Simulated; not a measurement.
# P2C: from a guess to a relaxed structure, part 2 of 3

Aim: relax a trial structure of P2C and see where it ends.

DFT PBE, scalar-relativistic, plane waves, PAW. Earlier steps stand in the parts before.

**4. Relaxation on the finer mesh**

input.yaml reads:

```yaml
crystal:
  lattice:
    - [3.58052293, 0.0, 0.0]
    - [-1.79026147, 3.10082382, 0.0]
    - [0.0, 0.0, 4.19476437]
  atoms:
    - { symbol: P, position: [0.33333333, 0.66666667, 0.5] }
    - { symbol: P, position: [0.66666667, 0.33333333, 0.5] }
    - { symbol: C, position: [0.0, 0.0, 0.0], spin: 0.32 }
basis:
  ecutwfc: 420
kpoints:
  mp_grid: { grid: [12, 12, 12] }
hamiltonian:
  xc: pbe
scf:
  occupations: { method: gaussian, width: 0.1 }
output:
  forces: true
  stress: true
  eigenvalues: true
  populations: true
  write_density: true
  write_potential: true
  elf: true
  volumetric_format: npy
magnetization:
  spin_polarized: true
relax:
  adjacent_minimum: "off"
  f_tol: 0.01
  max_steps: 80
  cell: { stress_tol: 0.05 }
```

Command:

```sh
dft run input.yaml --threads 1 --pin off --max-ram 2560MiB --backend cpu --events-out ev --progress --plain --runs-dir out
```

Output:

```text
Warning: RAYON_NUM_THREADS=1 ignored (pool sized by the plan → 1); use --threads N
Engine: dft, x86_64-unknown-linux-gnu
Pseudopotentials: kind: paw
Pseudopotential: P, paw, valence charge 5, recommended cutoff 420 eV (normal), P.paw
Pseudopotential: C, paw, valence charge 4, recommended cutoff 420 eV (normal), C.paw
Functional definition: PBE
  parameter kappa = 0.804
  parameter beta = 0.06672455060314922
  exchange = pbe_x(kappa = kappa, mu = beta*pi^2/3)
  correlation = pbe_c(beta = beta)
Crystal: 3 atoms, lattice volume = 46.573 Å³
Basis set: ecut = 420 eV, 909 PW (Γ), exchange–correlation on 48×48×60 points (8 copies of the dense FFT grid, shifted against one another)
Bands: 12, of which v1, the nominal top of the filled ones, is band 7 counted from 1 (6 counted from 0)
Symmetry: 24 space group operations
Space group: P6/mmm (ITA 191), of the structure as read, at distance tolerance 3.6e-5 Å
Magnetic group: BNS 191.233 (UNI 1463), of the structure as read, at distance tolerance 3.6e-5 Å
k-points: 133 of 1728
Non-local potential: P, projectors of the file, l = 0: 2, l = 1: 2, l = 2: 2
Non-local potential: C, projectors of the file, l = 0: 2, l = 1: 2, l = 2: 1
PAW form: soft (Blöchl's): semilocal exchange-correlation on the pseudo side does not see the compensation charge
PAW one-centre angular grid: P, 110 points (default); XC on 64 Gauss nodes
PAW one-centre angular grid: C, 110 points (default); XC on 64 Gauss nodes
Starting moments: Σ|m| = 0.32 μB on 1 of 3 sites
Initial wavefunctions: pseudopotential atomic-orbital guess
Functional: x = pbe(κ = 0.804, μ = 0.2195149727645171), c = pbe(β = 0.06672455060314922)
SCF iter   1: F=—  HF=-1754.567550 eV  |F-HF|=—  |Δ(HF+E_count)|=         —  Δρ=2.10e-2 (↑2.10e-2 ↓1.98e-2)  dr2=5.94e-1  dr2_m=1.64e-3  M=0.300 μB ∫|m|=0.358 μB  β_m=1.00  ethr=3.10e-3  ⟨swp⟩=6.3  Hψ=23305  notcnv=0
preconditioner: auto → none  [metal: Δε(μ)=0.004 eV  Ē_g=9.418 eV  σ=0.100 eV  W_gap=0.02  n_scr=8 (ndim 8)  ℏωp=20.4 eV  f_vac=0.000  D(μ)=2.42/eV (n_scr^D=22)  sad-step TF]
SCF iter   2: F=—  HF=-1754.508581 eV  |F-HF|=—  |Δ(HF+E_count)|=   5.90e-2  Δρ=1.42e-2 (↑1.42e-2 ↓1.40e-2)  dr2=2.04e-1  dr2_m=7.74e-5  M=0.279 μB ∫|m|=0.356 μB  β_m=1.00  ethr=3.10e-3  ⟨swp⟩=1.3  Hψ=5470  notcnv=0  defer=3
SCF iter   3: F=—  HF=-1754.487068 eV  |F-HF|=—  |Δ(HF+E_count)|=   2.15e-2  Δρ=9.52e-3 (↑9.52e-3 ↓8.49e-3)  dr2=1.91e-1  dr2_m=4.73e-4  M=0.298 μB ∫|m|=0.387 μB  β_m=1.00  ethr=1.46e-3  ⟨swp⟩=1.9  Hψ=3947  notcnv=0  defer=29
SCF iter   4: F=—  HF=-1754.461025 eV  |F-HF|=—  |Δ(HF+E_count)|=   2.60e-2  Δρ=1.24e-3 (↑1.24e-3 ↓1.17e-3)  dr2=3.61e-3  dr2_m=3.14e-5  M=0.296 μB ∫|m|=0.388 μB  β_m=1.00  ethr=1.36e-3  ⟨swp⟩=1.7  Hψ=4087  notcnv=0  defer=57
SCF iter   5: F=—  HF=-1754.461131 eV  |F-HF|=—  |Δ(HF+E_count)|=   1.05e-4  Δρ=8.85e-4 (↑8.25e-4 ↓8.85e-4)  dr2=2.26e-3  dr2_m=2.31e-6  M=0.296 μB ∫|m|=0.391 μB  β_m=1.00  ethr=2.58e-5  ⟨swp⟩=2.7  Hψ=6334  notcnv=0  defer=81
SCF iter   6: F=—  HF=-1754.461045 eV  |F-HF|=—  |Δ(HF+E_count)|=   8.55e-5  Δρ=3.30e-4 (↑2.73e-4 ↓3.30e-4)  dr2=4.80e-5  dr2_m=2.00e-5  M=0.302 μB ∫|m|=0.398 μB  β_m=1.00  ethr=1.62e-5  ⟨swp⟩=1.2  Hψ=3574  notcnv=0  defer=101
SCF iter   7: F=—  HF=-1754.461154 eV  |F-HF|=—  |Δ(HF+E_count)|=   1.09e-4  Δρ=3.10e-4 (↑3.10e-4 ↓1.82e-4)  dr2=1.34e-5  dr2_m=2.48e-5  M=0.309 μB ∫|m|=0.406 μB  β_m=1.00  ethr=3.43e-7  ⟨swp⟩=2.5  Hψ=5393  notcnv=0  defer=111
SCF iter   8: F=—  HF=-1754.461223 eV  |F-HF|=—  |Δ(HF+E_count)|=   6.84e-5  Δρ=2.88e-4 (↑2.88e-4 ↓2.07e-4)  dr2=5.31e-6  dr2_m=2.53e-5  M=0.315 μB ∫|m|=0.415 μB  β_m=1.00  ethr=9.58e-8  ⟨swp⟩=2.3  Hψ=4771  notcnv=0  defer=111
SCF iter   9: F=—  HF=-1754.461285 eV  |F-HF|=—  |Δ(HF+E_count)|=   6.26e-5  Δρ=2.78e-4 (↑1.76e-4 ↓2.78e-4)  dr2=1.19e-5  dr2_m=2.17e-5  M=0.322 μB ∫|m|=0.423 μB  β_m=1.00  ethr=3.79e-8  ⟨swp⟩=2.7  Hψ=5419  notcnv=0  defer=113
SCF iter  10: F=—  HF=-1754.461341 eV  |F-HF|=—  |Δ(HF+E_count)|=   5.59e-5  Δρ=2.94e-4 (↑2.94e-4 ↓2.14e-4)  dr2=5.86e-6  dr2_m=2.72e-5  M=0.329 μB ∫|m|=0.432 μB  β_m=1.00  ethr=3.79e-8  ⟨swp⟩=2.3  Hψ=4977  notcnv=0  defer=114
SCF iter  11: F=—  HF=-1754.461400 eV  |F-HF|=—  |Δ(HF+E_count)|=   5.90e-5  Δρ=3.51e-4 (↑3.51e-4 ↓1.90e-4)  dr2=2.52e-5  dr2_m=2.99e-5  M=0.337 μB ∫|m|=0.441 μB  β_m=1.00  ethr=3.79e-8  ⟨swp⟩=2.3  Hψ=5045  notcnv=0  defer=115
SCF iter  12: F=—  HF=-1754.461460 eV  |F-HF|=—  |Δ(HF+E_count)|=   6.01e-5  Δρ=4.05e-4 (↑4.05e-4 ↓1.73e-4)  dr2=5.52e-5  dr2_m=3.22e-5  M=0.344 μB ∫|m|=0.451 μB  β_m=1.00  ethr=3.79e-8  ⟨swp⟩=2.4  Hψ=5185  notcnv=0  defer=115
SCF iter  13: F=—  HF=-1754.461517 eV  |F-HF|=—  |Δ(HF+E_count)|=   5.72e-5  Δρ=4.20e-4 (↑4.20e-4 ↓1.70e-4)  dr2=6.60e-5  dr2_m=3.26e-5  M=0.352 μB ∫|m|=0.460 μB  β_m=1.00  ethr=3.79e-8  ⟨swp⟩=2.4  Hψ=5138  notcnv=0  defer=115
SCF iter  14: F=—  HF=-1754.461594 eV  |F-HF|=—  |Δ(HF+E_count)|=   7.61e-5  Δρ=5.80e-4 (↑5.80e-4 ↓1.73e-4)  dr2=2.31e-4  dr2_m=3.95e-5  M=0.360 μB ∫|m|=0.470 μB  β_m=1.00  ethr=3.79e-8  ⟨swp⟩=2.5  Hψ=5273  notcnv=0  defer=115
SCF iter  15: F=—  HF=-1754.461633 eV  |F-HF|=—  |Δ(HF+E_count)|=   3.99e-5  Δρ=4.68e-4 (↑4.68e-4 ↓1.59e-4)  dr2=1.13e-4  dr2_m=3.30e-5  M=0.367 μB ∫|m|=0.479 μB  β_m=1.00  ethr=3.79e-8  ⟨swp⟩=2.7  Hψ=5342  notcnv=0  defer=115
SCF iter  16: F=—  HF=-1754.461703 eV  |F-HF|=—  |Δ(HF+E_count)|=   6.94e-5  Δρ=5.86e-4 (↑5.86e-4 ↓1.77e-4)  dr2=2.54e-4  dr2_m=3.73e-5  M=0.375 μB ∫|m|=0.489 μB  β_m=1.00  ethr=3.79e-8  ⟨swp⟩=2.3  Hψ=5055  notcnv=0  defer=115
SCF iter  17: F=—  HF=-1754.461757 eV  |F-HF|=—  |Δ(HF+E_count)|=   5.38e-5  Δρ=5.99e-4 (↑5.99e-4 ↓1.84e-4)  dr2=2.83e-4  dr2_m=3.61e-5  M=0.382 μB ∫|m|=0.499 μB  β_m=1.00  ethr=3.79e-8  ⟨swp⟩=2.4  Hψ=5114  notcnv=0  defer=115
SCF iter  18: F=—  HF=-1754.461812 eV  |F-HF|=—  |Δ(HF+E_count)|=   5.55e-5  Δρ=6.34e-4 (↑6.34e-4 ↓2.03e-4)  dr2=3.51e-4  dr2_m=3.58e-5  M=0.389 μB ∫|m|=0.508 μB  β_m=1.00  ethr=3.79e-8  ⟨swp⟩=2.4  Hψ=5197  notcnv=0  defer=115
SCF iter  19: F=—  HF=-1754.461890 eV  |F-HF|=—  |Δ(HF+E_count)|=   7.78e-5  Δρ=7.70e-4 (↑7.70e-4 ↓2.82e-4)  dr2=6.16e-4  dr2_m=4.03e-5  M=0.396 μB ∫|m|=0.517 μB  β_m=1.00  ethr=3.79e-8  ⟨swp⟩=2.5  Hψ=5253  notcnv=0  defer=115
SCF iter  20: F=—  HF=-1754.461909 eV  |F-HF|=—  |Δ(HF+E_count)|=   1.90e-5  Δρ=6.70e-4 (↑6.70e-4 ↓2.39e-4)  dr2=4.52e-4  dr2_m=3.23e-5  M=0.402 μB ∫|m|=0.525 μB  β_m=1.00  ethr=3.79e-8  ⟨swp⟩=2.7  Hψ=5315  notcnv=0  defer=115
SCF iter  21: F=—  HF=-1754.461933 eV  |F-HF|=—  |Δ(HF+E_count)|=   2.43e-5  Δρ=6.09e-4 (↑6.09e-4 ↓2.17e-4)  dr2=3.73e-4  dr2_m=2.69e-5  M=0.408 μB ∫|m|=0.533 μB  β_m=1.00  ethr=3.79e-8  ⟨swp⟩=2.6  Hψ=5099  notcnv=0  defer=115
SCF iter  22: F=—  HF=-1754.461946 eV  |F-HF|=—  |Δ(HF+E_count)|=   1.27e-5  Δρ=5.07e-4 (↑5.07e-4 ↓1.73e-4)  dr2=2.44e-4  dr2_m=2.04e-5  M=0.412 μB ∫|m|=0.540 μB  β_m=1.00  ethr=3.79e-8  ⟨swp⟩=2.6  Hψ=5148  notcnv=0  defer=115
SCF iter  23: F=—  HF=-1754.461938 eV  |F-HF|=—  |Δ(HF+E_count)|=   7.70e-6  Δρ=1.50e-4 (↑1.50e-4 ↓1.16e-4)  dr2=1.17e-6  dr2_m=7.47e-6  M=0.415 μB ∫|m|=0.544 μB  β_m=0.30  ethr=3.79e-8  ⟨swp⟩=2.6  Hψ=5444  notcnv=0  defer=115
Mixer restart at iter 23: flushing history
spin-set hold released at iteration 23 (site moments' squared step at or under half its running peak, from the soft ceiling on): the magnetisation degrees of freedom join the quasi-Newton model from the next iteration; the mixer history was flushed
SCF iter  24: F=—  HF=-1754.461951 eV  |F-HF|=—  |Δ(HF+E_count)|=   1.22e-5  Δρ=1.36e-4 (↑1.23e-4 ↓1.36e-4)  dr2=5.84e-7  dr2_m=7.08e-6  M=0.416 μB ∫|m|=0.546 μB  β_m=0.65  ethr=8.34e-9  ⟨swp⟩=2.2  Hψ=4529  notcnv=0  defer=114
SCF iter  25: F=—  HF=-1754.461977 eV  |F-HF|=—  |Δ(HF+E_count)|=   2.66e-5  Δρ=2.73e-4 (↑2.73e-4 ↓6.77e-5)  dr2=5.55e-5  dr2_m=1.12e-5  M=0.420 μB ∫|m|=0.551 μB  β_m=0.37  ethr=4.17e-9  ⟨swp⟩=2.6  Hψ=5498  notcnv=0  defer=114
SCF iter  26: F=—  HF=-1754.461987 eV  |F-HF|=—  |Δ(HF+E_count)|=   9.63e-6  Δρ=1.31e-4 (↑1.15e-4 ↓1.31e-4)  dr2=6.15e-7  dr2_m=6.41e-6  M=0.423 μB ∫|m|=0.556 μB  β_m=0.10  ethr=4.17e-9  ⟨swp⟩=2.9  Hψ=5783  notcnv=0  defer=114
SCF iter  27: F=—  HF=-1754.461999 eV  |F-HF|=—  |Δ(HF+E_count)|=   1.19e-5  Δρ=1.10e-4 (↑1.09e-4 ↓1.10e-4)  dr2=1.13e-7  dr2_m=5.07e-6  M=0.427 μB ∫|m|=0.561 μB  β_m=0.17  ethr=4.17e-9  ⟨swp⟩=2.3  Hψ=5222  notcnv=0  defer=114
SCF iter  28: F=—  HF=-1754.462018 eV  |F-HF|=—  |Δ(HF+E_count)|=   1.92e-5  Δρ=8.21e-5 (↑7.85e-5 ↓8.21e-5)  dr2=3.46e-8  dr2_m=2.74e-6  M=0.433 μB ∫|m|=0.570 μB  β_m=0.81  ethr=7.14e-10  ⟨swp⟩=15.5  Hψ=28164  notcnv=0
SCF iter  29: F=—  HF=-1754.462036 eV  |F-HF|=—  |Δ(HF+E_count)|=   1.85e-5  Δρ=2.45e-5 (↑2.06e-5 ↓2.45e-5)  dr2=2.41e-8  dr2_m=2.16e-7  M=0.452 μB ∫|m|=0.597 μB  β_m=0.92  ethr=2.47e-10  ⟨swp⟩=15.1  Hψ=30744  notcnv=0
SCF iter  30: F=—  HF=-1754.462038 eV  |F-HF|=—  |Δ(HF+E_count)|=   1.22e-6  Δρ=4.55e-6 (↑4.55e-6 ↓4.38e-6)  dr2=1.47e-9  dr2_m=8.32e-9  M=0.448 μB ∫|m|=0.592 μB  β_m=0.96  ethr=1.72e-10  ⟨swp⟩=12.2  Hψ=25056  notcnv=0
SCF iter  31: F=—  HF=-1754.462038 eV  |F-HF|=—  |Δ(HF+E_count)|=   2.52e-8  Δρ=1.74e-6 (↑1.74e-6 ↓1.72e-6)  dr2=5.77e-10  dr2_m=1.18e-9  M=0.448 μB ∫|m|=0.592 μB  β_m=0.98  ethr=1.05e-11  ⟨swp⟩=8.3  Hψ=16185  notcnv=0
SCF iter  32: F=-1754.462038 eV  HF=-1754.462038 eV  |F-HF|=4.73e-11  |Δ(HF+E_count)|=   3.83e-9  Δρ=6.03e-7 (↑5.74e-7 ↓6.03e-7)  dr2=2.24e-10  dr2_m=1.27e-10  M=0.448 μB ∫|m|=0.592 μB  ethr=4.12e-12  ⟨swp⟩=8.1  Hψ=15890  notcnv=0
SCF 1 converged in 32 iterations: F = -1754.462038 eV  dr2 = 2.24e-10
relax step   1: F+E_penalty+E_count = -1754.46203761 eV  Δ(F+E_penalty+E_count) = +0.000e0 eV  max|allowed force component| = 7.401e-16 eV/Å  Δτ_max = 0.0000 Å  P = +4.489 GPa  Ω = 46.573 Å³  (32 SCF iters, dr2 threshold 1.00e-7 eV, accepted)
[... from here on, the SCF cycles and remarks between the steps are left out, and one step in 2 is shown ...]
relax step   2: F+E_penalty+E_count = -1754.89602136 eV  Δ(F+E_penalty+E_count) = -4.340e-1 eV  max|allowed force component| = 3.454e-16 eV/Å  Δτ_max = 0.0000 Å  P = +0.951 GPa  Ω = 46.156 Å³  energy of the carried Pulay correction = +3.774e-4 eV  (14 SCF iters, dr2 threshold 3.00e-7 eV, accepted)
relax step   4: F+E_penalty+E_count = -1755.57111146 eV  Δ(F+E_penalty+E_count) = -3.116e-1 eV  max|allowed force component| = 5.428e-16 eV/Å  Δτ_max = 0.0000 Å  P = -3.439 GPa  Ω = 43.336 Å³  energy of the carried Pulay correction = +2.676e-3 eV  (13 SCF iters, dr2 threshold 3.00e-7 eV, accepted)
relax step   6: F+E_penalty+E_count = -1756.07088128 eV  Δ(F+E_penalty+E_count) = -2.252e-1 eV  max|allowed force component| = 5.921e-16 eV/Å  Δτ_max = 0.0000 Å  P = -2.191 GPa  Ω = 39.247 Å³  energy of the carried Pulay correction = +6.197e-3 eV  (9 SCF iters, dr2 threshold 3.00e-7 eV, accepted)
relax step   8: F+E_penalty+E_count = -1756.39289839 eV  Δ(F+E_penalty+E_count) = -1.405e-1 eV  max|allowed force component| = 3.947e-16 eV/Å  Δτ_max = 0.0000 Å  P = +0.402 GPa  Ω = 35.329 Å³  energy of the carried Pulay correction = +9.899e-3 eV  (10 SCF iters, dr2 threshold 3.00e-7 eV, accepted)
relax step  10: F+E_penalty+E_count = -1756.62417010 eV  Δ(F+E_penalty+E_count) = -6.586e-2 eV  max|allowed force component| = 1.234e-16 eV/Å  Δτ_max = 0.0000 Å  P = +5.155 GPa  Ω = 32.707 Å³  energy of the carried Pulay correction = +1.262e-2 eV  (8 SCF iters, dr2 threshold 3.00e-7 eV, accepted)
relax step  12: F+E_penalty+E_count = -1756.65781286 eV  Δ(F+E_penalty+E_count) = -1.950e-2 eV  max|allowed force component| = 8.018e-17 eV/Å  Δτ_max = 0.0000 Å  P = +0.028 GPa  Ω = 33.993 Å³  energy of the carried Pulay correction = +1.131e-2 eV  (8 SCF iters, dr2 threshold 3.00e-7 eV, accepted)
relax step  14: F+E_penalty+E_count = -1756.67662526 eV  Δ(F+E_penalty+E_count) = -1.870e-2 eV  max|allowed force component| = 2.097e-16 eV/Å  Δτ_max = 0.0000 Å  P = +0.595 GPa  Ω = 33.997 Å³  stress off target by 9.58e-1 GPa  SCF on the basis re-selected at this cell (its energy is not comparable with the rows above)  (6 SCF iters)
relax step  16: F+E_penalty+E_count = -1756.67714337 eV  Δ(F+E_penalty+E_count) = +1.137e-5 eV  max|allowed force component| = 1.049e-16 eV/Å  Δτ_max = 0.0000 Å  P = +0.001 GPa  Ω = 34.189 Å³  energy of the carried Pulay correction = -1.617e-4 eV  (6 SCF iters, accepted)
relax step  17: F+E_penalty+E_count = -1756.67731145 eV  Δ(F+E_penalty+E_count) = -1.681e-4 eV  max|allowed force component| = 2.159e-16 eV/Å  Δτ_max = 0.0000 Å  P = +0.007 GPa  Ω = 34.189 Å³  stress off target by 9.29e-3 GPa  SCF on the basis re-selected at this cell (its energy is not comparable with the rows above)  (4 SCF iters)
[... 1 line left out ...]
SCF converged after 4 iterations
Magnetization: -0.0000 μB (7.0000 up, 7.0000 down)
Absolute magnetization: 0.0000 μB (∫|ρ↑−ρ↓|, with the PAW one-centre terms)
Spin contamination: 0.0000 ħ² per cell (⟨S²⟩ above its minimum at these occupations)
Per-site moments (μB) at R_I (Å): [(7.680431437175116e-8, 0.9618042151378814), (7.680431436438586e-8, 0.9618042151378814), (-6.870724539727024e-7, 0.9984695868869919)]
Free energy (F): -1756.677311 eV
Harris-Foulkes:  -1756.677311 eV  (|F-HF|=5.25e-11)
Internal energy: -1756.672391 eV  (E = F + TS)
E sigma→0 (E₀):  -1756.674851 eV
Entropy (-TS):   -0.004921 eV (-1.640 meV/atom)
Fermi energy:    11.579138 eV
--- Per-component energies (eV) ---
  E_band       = 69.144220
  E_kinetic    = 221.893762
  E_local      = -76.145500  (includes V_loc(G=0)·N_el)
  E_nonlocal   = 94.510669
  E_hartree    = 14.282234
  E_xc         = -170.463673
  E_vxc        = -180.620890  (∫ρ·V_xc dr)
  E_paw        = -1235.658484  (= ΣΔE_a)
  E_vpaw       = -19.058313  (= ΣTr[D̂ρ^β])
  E_aug_tail   = 0.000009  (compensation charges beyond the density's cutoff)
  E_ewald      = -605.091409
  E_smearing   = -0.004921  (= −TS)
  E_closure    = 0.000000  (closes the sum)
  Σ components = -1756.677311   (vs F -1756.677311, Δ=0.00e0)
--- Forces (eV/Å), atoms counted from 1 ---
  atom   1  P     -0.00000000     0.00000000    -0.00000000
  atom   2  P      0.00000000    -0.00000000     0.00000000
  atom   3  C      0.00000000     0.00000000     0.00000000
  max |Σ_I F_I| component: 3.70e-17 eV/Å
--- Stress (GPa, compression-positive) ---
        0.009289       0.000000       0.000000
        0.000000       0.009289      -0.000000
        0.000000      -0.000000       0.003362
  P = ⅓ Tr σ = 0.0073 GPa (0.073 kbar)
--- Band table (eV; the first three rows and the last of 266) ---
  k-point 0 ↑: bands = ["-5.6968", "3.7634", "3.7926", "5.5780", "5.5780", "6.8036", "6.8036", "14.4994", "18.7537", "18.7537", "18.7606", "18.8359"]
  k-point 1 ↑: bands = ["-5.5342", "3.9034", "3.9257", "5.7189", "5.7189", "6.9555", "6.9555", "13.0350", "17.2709", "18.6232", "18.6232", "20.9142"]
  k-point 2 ↑: bands = ["-5.0481", "4.2117", "4.4111", "6.1345", "6.1345", "7.4077", "7.4077", "10.4172", "15.8113", "18.1565", "18.1565", "18.5150"]
  k-point 132 ↓: bands = ["2.4503", "2.4503", "3.4370", "4.6332", "4.6332", "4.8109", "11.5768", "13.0636", "13.0636", "15.1874", "15.1874", "16.7992"]
--- Relaxed structure (15 steps of the walk, 15 accepted, 2 SCFs on fresh bases) ---
  F+E_penalty+E_count = -1756.67731145 eV   max|allowed force component| = 2.159e-16 eV/Å   (the final SCF, on the basis selected at the relaxed cell)
  cell:  # Å, volume = 34.1891 Å³
    - [4.0385303455823465, 3.2560139976105137e-9, 0.0]
    - [-2.019265175610964, 3.4974698716006536, 0.0]
    - [0.0, 0.0, 2.4205323318472534]
  atoms:
    - { symbol: P, position: [0.3333333333333332, 0.6666666666666665, 0.5] }
    - { symbol: P, position: [0.6666666666666665, 0.33333333333333326, 0.5] }
    - { symbol: C, position: [-5.637699658692333e-35, -5.17585551111787e-36, 0.0] }
--- Löwdin populations: 3 sites ---
  site symbol       q [e]    m [muB]
     0      P      4.5963     0.0000
     1      P      4.5963     0.0000
     2      C      4.5175    -0.0000
  spilling = 0.020708 (of n_electrons = 14.000000)
```

Wall time 4.9 min (1 thread of Intel Xeon at 2.70GHz, shared host); peak memory 0.45 GiB.

The steps of the relaxation:

```csv
step,E - E(step 1) (eV/cell),largest force component (eV/Å),pressure (GPa),volume (Å³)
1,0.0000,0.0000,4.49,46.57
2,-0.4340,0.0000,0.95,46.16
3,-0.7974,0.0000,-2.44,45.13
4,-1.1091,0.0000,-3.44,43.34
5,-1.3836,0.0000,-3.20,41.32
6,-1.6088,0.0000,-2.19,39.25
7,-1.7904,0.0000,-1.66,37.39
8,-1.9309,0.0000,0.40,35.33
9,-2.0963,0.0000,1.49,34.01
10,-2.1621,0.0000,5.15,32.71
11,-2.1763,0.0000,-3.59,35.12
12,-2.1958,0.0000,0.03,33.99
13,-2.1959,0.0000,0.01,34.00
14,-2.2146,0.0000,0.60,34.00
15,-2.2151,0.0000,0.07,34.17
16,-2.2151,0.0000,0.00,34.19
17,-2.2153,0.0000,0.01,34.19
```

Step 1 is the start. Steps 14, 17 each repeat the geometry before them on a plane-wave basis chosen anew, so the energy can jump there without any move.

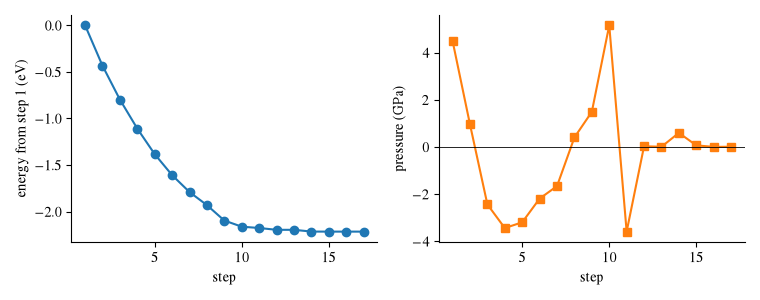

Energy and pressure along the relaxation.

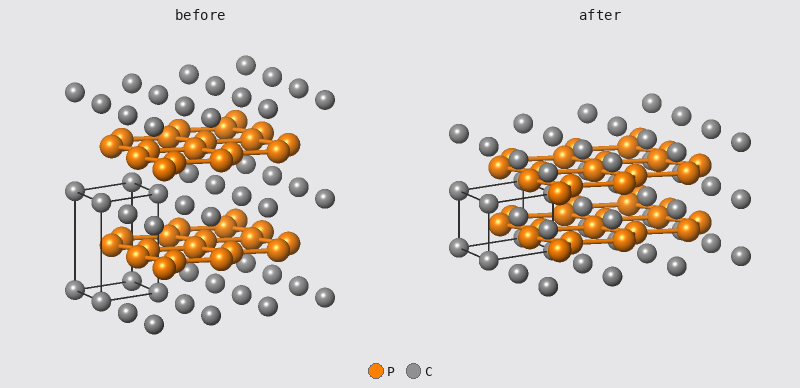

The structure before (left) and after (right) the relaxation, drawn at the same scale.

|  | before | after | change |
| --- | --- | --- | --- |
| a (Å) | 3.581 | 4.039 | +12.8 % |
| b (Å) | 3.581 | 4.039 | +12.8 % |
| c (Å) | 4.195 | 2.421 | -42.3 % |
| volume (Å³/atom) | 15.52 | 11.40 | -26.6 % |
| shortest distance (Å) | 2.067 | 2.332 | +12.8 % |
| space group (0.01 Å) | P6/mmm | P6/mmm | same |

Forces and stress were held to the start's 24 operations: a distortion of lower symmetry was not tested.

Per atom:

| atom | Löwdin electrons |
| --- | --- |
| P1 | 4.60 |
| P2 | 4.60 |
| C3 | 4.52 |

The Löwdin counts miss 0.29 of the 14 electrons, which the atomic orbitals do not span, so they are no charges.

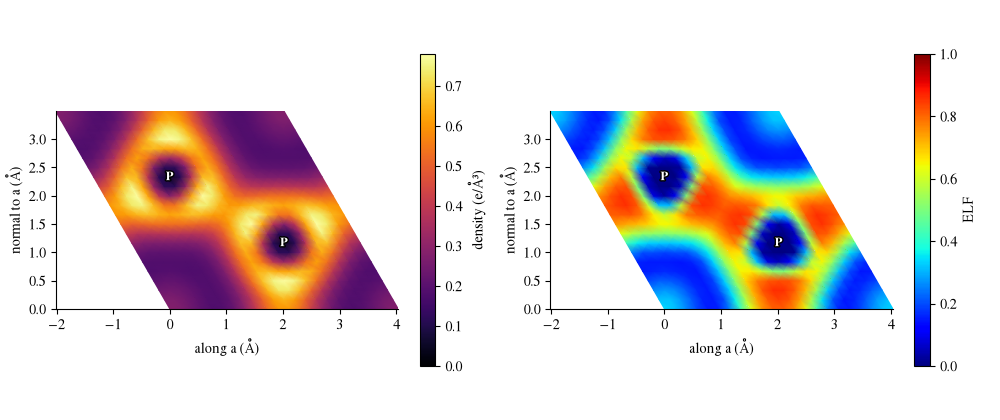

Density (left) and ELF (right) in a lattice plane of the grid's cell (edges 4.04 and 4.04 Å, at 0.500 of the third edge), which holds P. Only atoms in the plane are labelled. Both are smooth fields of the valence electrons: close to the nuclei they are not physical.

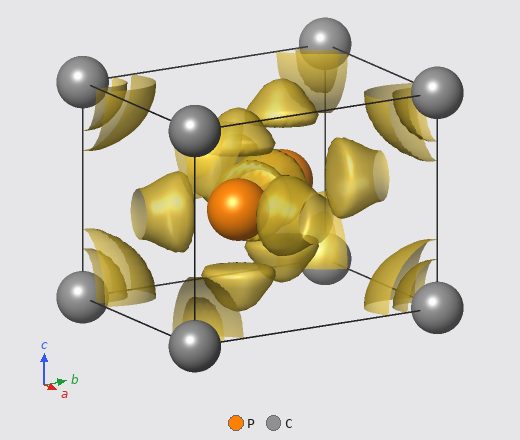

Surface of ELF = 0.76, drawn in one cell.

Maxima of ELF outside the ion cores: 0.86 on the P–P line, 0.8 Å from P; 0.82 in the shell around C, 0.7 Å from C.

(Continued in part 3 of 3.)
